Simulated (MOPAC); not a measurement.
**C8H16 (trans-1,4-Dimethylcyclohexane) at MNDOD**

Aim: the adiabatic ionisation energy of C8H16 (trans-1,4-Dimethylcyclohexane) at MNDOD, from 2 runs. 

The calculation is run with MOPAC 23.2.5.

15 further runs of the same task are left out: 15 set aside as unsound or not needed.

**What was measured.**

From CRC Handbook of Chemistry and Physics, for the gas at 298.15 K: heat of formation -44.1 kcal/mol.

How close the calculation comes is told below.

**1. Starting point**

The species is C8H16 (24 atoms), meant as a singlet with charge 0. As SMILES, `C[C@H]1CC[C@H](C)CC1`. All atoms were displaced at random from a relaxed shape. The run starts from this shape.

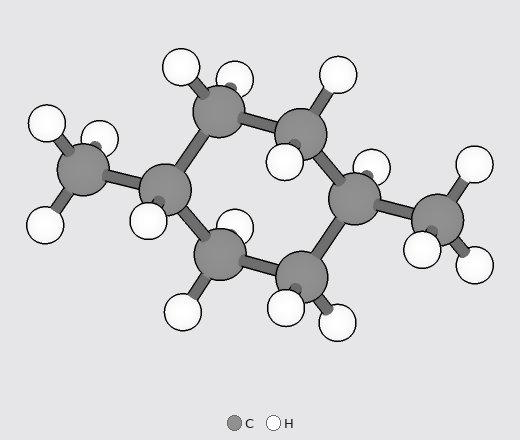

Viewed from a chosen angle; carbon grey, hydrogen white.

**2. A structure relaxation at MNDOD**

job.mop reads:

```
MNDOD GNORM=0.05 DISP BONDS CYCLES=300 GRADIENTS CHARGE=0 AUX(PRECISION=9) THREADS=1
C8H16 optimise

C      2.295933 +1     0.994821 +1    -1.501981 +1
C      0.929796 +1     0.534725 +1    -1.033608 +1
C      1.004381 +1    -0.917106 +1    -0.489566 +1
C     -0.369876 +1    -1.408866 +1    -0.048253 +1
C     -0.930547 +1    -0.527446 +1     1.031029 +1
C     -2.314289 +1    -1.006687 +1     1.497349 +1
C     -1.011784 +1     0.915776 +1     0.500440 +1
C      0.358126 +1     1.412054 +1     0.053739 +1
H      2.215345 +1     2.021666 +1    -1.855828 +1
H      2.706269 +1     0.371826 +1    -2.269630 +1
H      2.999170 +1     0.995917 +1    -0.629306 +1
H      0.251992 +1     0.521029 +1    -1.901229 +1
H      1.699960 +1    -0.955657 +1     0.325068 +1
H      1.399702 +1    -1.574099 +1    -1.266865 +1
H     -1.048287 +1    -1.426722 +1    -0.897797 +1
H     -0.267612 +1    -2.426509 +1     0.311666 +1
H     -0.258347 +1    -0.513846 +1     1.898707 +1
H     -2.255498 +1    -2.011804 +1     1.861450 +1
H     -3.019355 +1    -1.001241 +1     0.648655 +1
H     -2.709766 +1    -0.375013 +1     2.256467 +1
H     -1.716336 +1     0.956036 +1    -0.345545 +1
H     -1.399737 +1     1.594547 +1     1.295726 +1
H      1.042803 +1     1.443705 +1     0.914131 +1
H      0.272394 +1     2.426513 +1    -0.340027 +1
```

Command:

```console
$ mopac job.mop
```

job.out:

```text
MOPAC v23.2.5
MNDOD CALCULATION RESULTS
[...]
 *  GNORM      - EXIT WHEN GRADIENT NORM DROPS BELOW 0.050
[...]
           Empirical Formula: C8 H16  =    24 atoms
      MOLECULAR POINT GROUP   :   C2h
[...]
 CYCLE:     1 TIME:   0.008 TIME LEFT:  2.00D  GRAD.:   137.645 HEAT: -24.93242
[...]
 CYCLE:    49 TIME:   0.000 TIME LEFT:  2.00D  GRAD.:     0.048 HEAT: -37.66484
[...]
     SCF FIELD WAS ACHIEVED
[...]
                              SUM =        -37.66484 KCAL/MOL = FINAL HEAT OF FORMATION
          TOTAL ENERGY            =      -1251.57030 EV
          ELECTRONIC ENERGY       =      -6663.63124 EV
          CORE-CORE REPULSION     =       5412.06094 EV
          COSMO AREA              =        172.59 SQUARE ANGSTROMS
          COSMO VOLUME            =        177.29 CUBIC ANGSTROMS
          GRADIENT NORM           =          0.04808          =       0.00982 PER ATOM
          IONIZATION POTENTIAL    =         11.534907 EV
          HOMO LUMO ENERGIES (EV) =        -11.535  3.112
          NO. OF FILLED LEVELS    =         24
          MOLECULAR WEIGHT        =        112.2144         POINT GROUP:  C2h
[...]
                             CARTESIAN COORDINATES
   1    C        2.366213750     1.023752388    -1.486804231
   2    C        0.977003439     0.526479844    -1.041446724
   3    C        1.005782904    -0.945832522    -0.560921273
   4    C       -0.339065142    -1.455734152    -0.011476028
   5    C       -0.987079870    -0.524853765     1.043546812
   6    C       -2.376830587    -1.022115444     1.487372426
   7    C       -1.015343375     0.947612588     0.563458405
   8    C        0.329383302     1.457536999     0.013624050
   9    H        2.307527141     2.055118719    -1.891260493
  10    H        2.778038491     0.381155316    -2.291906161
  11    H        3.099944553     1.031063394    -0.655685311
  12    H        0.328885339     0.562499478    -1.955252192
  13    H        1.791686539    -1.079749046     0.217247238
[...]
              NET ATOMIC CHARGES AND DIPOLE CONTRIBUTIONS
  ATOM NO.   TYPE          CHARGE      No. of ELECS.   s-Pop       p-Pop
    1          C           0.042154        3.9578     1.22123     2.73661
    2          C          -0.057034        4.0570     1.22102     2.83602
    3          C           0.001082        3.9989     1.22067     2.77825
    4          C           0.001069        3.9989     1.22068     2.77825
    5          C          -0.057000        4.0570     1.22103     2.83597
    6          C           0.042141        3.9579     1.22124     2.73662
    7          C           0.001080        3.9989     1.22068     2.77824
    8          C           0.001102        3.9989     1.22068     2.77822
    9          H          -0.006803        1.0068     1.00680
   10          H          -0.006816        1.0068     1.00682
   11          H          -0.005084        1.0051     1.00508
   12          H           0.012972        0.9870     0.98703
[...]
 DIPOLE           X         Y         Z       TOTAL
 POINT-CHG.     0.000     0.000     0.001     0.001
 HYBRID        -0.000    -0.000    -0.000     0.001
 SUM            0.000     0.000     0.000     0.000
[...]
 * JOB ENDED NORMALLY *
[...]
```

It took 0.26 s on 1 thread of Arm Neoverse V1, shared host.

Steps, from the record of the run:

```
step  energy from the first frame kept (eV)  largest force (eV/Å)
   0                                 0.0000                1.8761
   2                                -0.3391                0.9468
   4                                -0.3586                1.4953
   6                                -0.4542                0.6018
   8                                -0.4741                0.9333
  10                                -0.4933                0.6613
  12                                -0.5082                0.5844
  14                                -0.5182                0.6044
  16                                -0.5300                0.2268
  18                                -0.5331                0.1486
  20                                -0.5367                0.1890
  22                                -0.5402                0.1962
  24                                -0.5419                0.2633
  26                                -0.5451                0.1371
  28                                -0.5499                0.1116
  30                                -0.5513                0.1074
  32                                -0.5518                0.0433
  34                                -0.5520                0.0391
  36                                -0.5521                0.0308
  38                                -0.5521                0.0170
  40                                -0.5521                0.0072
  42                                -0.5521                0.0035
  44                                -0.5521                0.0022
  46                                -0.5521                0.0009
  48                                -0.5521                0.0008
```

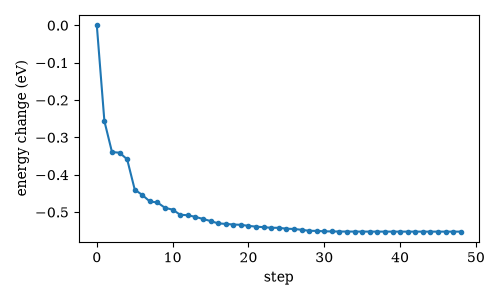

Energy along the run.

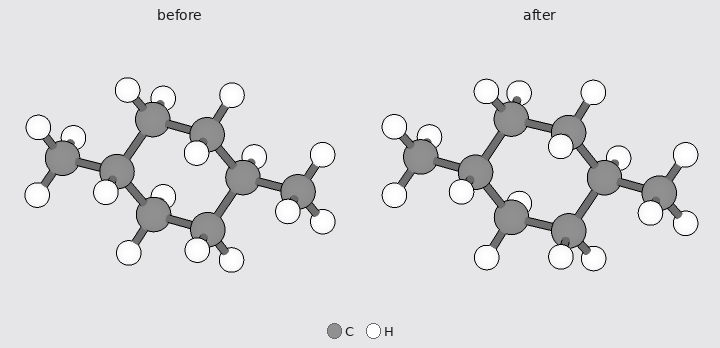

Before and after, at one scale.

After the run. Some bond lengths: C1–C2 1.541 Å, C2–C3 1.549 Å, C3–C4 1.540 Å, C4–C5 1.549 Å, C5–C6 1.541 Å, C5–C7 1.549 Å, C2–C8 1.549 Å, C7–C8 1.540 Å, C1–H9 1.109 Å, C1–H10 1.109 Å, C1–H11 1.109 Å, C2–H12 1.121 Å, C3–H13 1.114 Å, C3–H14 1.114 Å, C4–H15 1.114 Å, C4–H16 1.114 Å. Some angles: C1–C2–C3 112.3°, C1–C2–C8 112.3°, C3–C2–C8 111.6°, C2–C3–C4 114.2°, C3–C4–C5 114.2°, C4–C5–C6 112.3°, C4–C5–C7 111.6°, C6–C5–C7 112.3°, C5–C7–C8 114.2°, C2–C8–C7 114.2°.

**3. The doublet cation: a structure relaxation at MNDOD**

c8h16.mop reads:

```
CHARGE=1 DOUBLET CYCLES=300 DISP UHF GNORM=0.05 MNDOD AUX(PRECISION=6) THREADS=1


C 2.366214 1 1.023752 1 -1.486804 1
C 0.977003 1 0.526480 1 -1.041447 1
C 1.005783 1 -0.945833 1 -0.560921 1
C -0.339065 1 -1.455734 1 -0.011476 1
C -0.987080 1 -0.524854 1 1.043547 1
C -2.376831 1 -1.022115 1 1.487372 1
C -1.015343 1 0.947613 1 0.563458 1
C 0.329383 1 1.457537 1 0.013624 1
H 2.307527 1 2.055119 1 -1.891260 1
H 2.778038 1 0.381155 1 -2.291906 1
H 3.099945 1 1.031063 1 -0.655685 1
H 0.328885 1 0.562499 1 -1.955252 1
H 1.791687 1 -1.079749 1 0.217247 1
H 1.304428 1 -1.601824 1 -1.410619 1
H -1.041166 1 -1.619220 1 -0.860801 1
H -0.170528 1 -2.459890 1 0.441136 1
H -0.339646 1 -0.561379 1 1.957840 1
H -2.319081 1 -2.054492 1 1.889405 1
H -3.110093 1 -1.027116 1 0.655888 1
H -2.788800 1 -0.381020 1 2.293625 1
H -1.801333 1 1.081866 1 -0.214511 1
H -1.313787 1 1.603460 1 1.413387 1
H 1.031774 1 1.621371 1 0.862708 1
H 0.160632 1 2.461451 1 -0.439361 1
```

Command:

```console
$ mopac c8h16.mop
```

c8h16.out (excerpt; [...] marks lines left out):

```text
MOPAC v23.2.5
MNDOD CALCULATION RESULTS
[...]
 *  GNORM      - EXIT WHEN GRADIENT NORM DROPS BELOW 0.050
[...]
           Empirical Formula: C8 H16  =    24 atoms
      MOLECULAR POINT GROUP   :   C2h
[...]
 CYCLE:     1 TIME:   0.102 TIME LEFT:  2.00D  GRAD.:   133.555 HEAT:  219.9874
[...]
 CYCLE:    78 TIME:   0.000 TIME LEFT:  2.00D  GRAD.:     0.046 HEAT:  208.1339
[...]
     SCF FIELD WAS ACHIEVED
[...]
                              SUM =        208.13389 KCAL/MOL = FINAL HEAT OF FORMATION
          TOTAL ENERGY            =      -1240.91167 EV
          ELECTRONIC ENERGY       =      -6601.65408 EV
          CORE-CORE REPULSION     =       5360.74241 EV
          COSMO AREA              =        173.60 SQUARE ANGSTROMS
          COSMO VOLUME            =        179.30 CUBIC ANGSTROMS
          GRADIENT NORM           =          0.04585          =       0.00936 PER ATOM
          IONIZATION POTENTIAL    =         15.845287 EV
          ALPHA SOMO LUMO (EV)    =        -15.845 -5.541
          BETA  SOMO LUMO (EV)    =        -16.155 -8.524
          NO. OF ALPHA ELECTRONS  =         24
          NO. OF BETA  ELECTRONS  =         23
          MOLECULAR WEIGHT        =        112.2144         POINT GROUP:  C2
[...]
                             CARTESIAN COORDINATES
[...]
              NET ATOMIC CHARGES AND DIPOLE CONTRIBUTIONS
  ATOM NO.   TYPE          CHARGE      No. of ELECS.   s-Pop       p-Pop
    1          C          -0.026295        4.0263     1.22396     2.80233
    2          C           0.097857        3.9021     1.30021     2.60193
    3          C          -0.057581        4.0576     1.22481     2.83278
    4          C          -0.015868        4.0159     1.22334     2.79253
    5          C          -0.053999        4.0540     1.22471     2.82929
    6          C           0.033558        3.9664     1.22215     2.74429
    7          C          -0.063721        4.0637     1.22418     2.83954
    8          C           0.154384        3.8456     1.30023     2.54539
    9          H           0.049568        0.9504     0.95043
   10          H           0.081451        0.9185     0.91855
   11          H           0.053220        0.9468     0.94678
   12          H           0.092031        0.9080     0.90797
[...]
                    (S**2)  =    0.754875
[...]
 * JOB ENDED NORMALLY *
[...]
```

It took 0.6 s on 1 thread of Arm Neoverse V1, shared host.

Step by step:

```csv
step,energy from the first frame kept (eV),largest force (eV/Å)
0,0.0000,2.3228
4,-0.2686,0.6587
8,-0.2994,0.4993
12,-0.4100,0.7243
16,-0.4757,0.5688
20,-0.4993,0.2279
24,-0.5088,0.1314
28,-0.5111,0.0731
32,-0.5119,0.0658
36,-0.5129,0.0455
40,-0.5135,0.0194
44,-0.5137,0.0138
48,-0.5138,0.0081
52,-0.5139,0.0093
56,-0.5139,0.0066
60,-0.5140,0.0044
64,-0.5140,0.0018
68,-0.5140,0.0016
72,-0.5140,0.0017
76,-0.5140,0.0019
77,-0.5140,0.0009
```

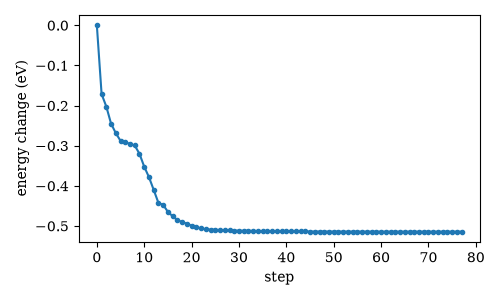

Energy along the run.

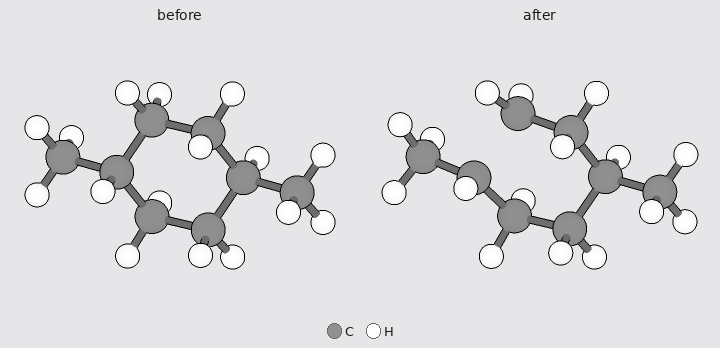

Before and after, at one scale.

After the run. Some bond lengths: C1–C2 1.510 Å, C2–C3 1.515 Å, C3–C4 1.540 Å, C4–C5 1.550 Å, C5–C6 1.545 Å, C5–C7 1.550 Å, C7–C8 1.501 Å, C1–H9 1.109 Å, C1–H10 1.116 Å, C1–H11 1.108 Å, C2–H12 1.109 Å, C3–H13 1.114 Å, C3–H14 1.124 Å, C4–H15 1.113 Å, C4–H16 1.114 Å, C5–H17 1.120 Å. Some angles: C1–C2–C3 119.5°, C2–C3–C4 116.7°, C3–C4–C5 114.4°, C4–C5–C6 112.1°, C4–C5–C7 111.4°, C6–C5–C7 111.9°, C5–C7–C8 116.0°, C1–C2–H12 113.4°, C3–C2–H12 115.4°, C2–C1–H9 112.3°. A long bond or contact: C2–C8 1.924 Å.

**4. What came out**

At MNDOD:

| quantity | value |
| --- | --- |
| run 1, MNDOD: total energy at the end | -45.99436 Eh |
| run 1, MNDOD: dipole moment | 0.00 D |
| run 1, MNDOD: HOMO energy | -11.54 eV |
| run 1, MNDOD: LUMO energy | 3.11 eV |
| run 1, MNDOD: HOMO–LUMO gap | 14.65 eV |
| run 1, MNDOD: heat of formation | -37.7 kcal/mol |
| doublet cation: total energy at the end | -45.60266 Eh |
| doublet cation: HOMO energy (over α and β) | -15.85 eV |
| doublet cation: LUMO energy (over α and β) | -8.52 eV |
| doublet cation: heat of formation | 208.1 kcal/mol |
| doublet cation: ⟨S²⟩ | 0.755 |
| adiabatic ionisation energy (to the doublet cation, no zero-point term) | 10.659 eV |

What this shows: The adiabatic ionisation energy (to the doublet cation, no zero-point term) is 10.66 eV (246 kcal/mol). The optimisation (run 1, MNDOD) took 48 steps and changed the energy by -0.552 eV. The measured heat of formation at 298 K is -44.1 kcal/mol (CRC Handbook of Chemistry and Physics); the method is off by +6.4 kcal/mol. The optimisation (doublet cation) took 77 steps and changed the energy by -0.514 eV.
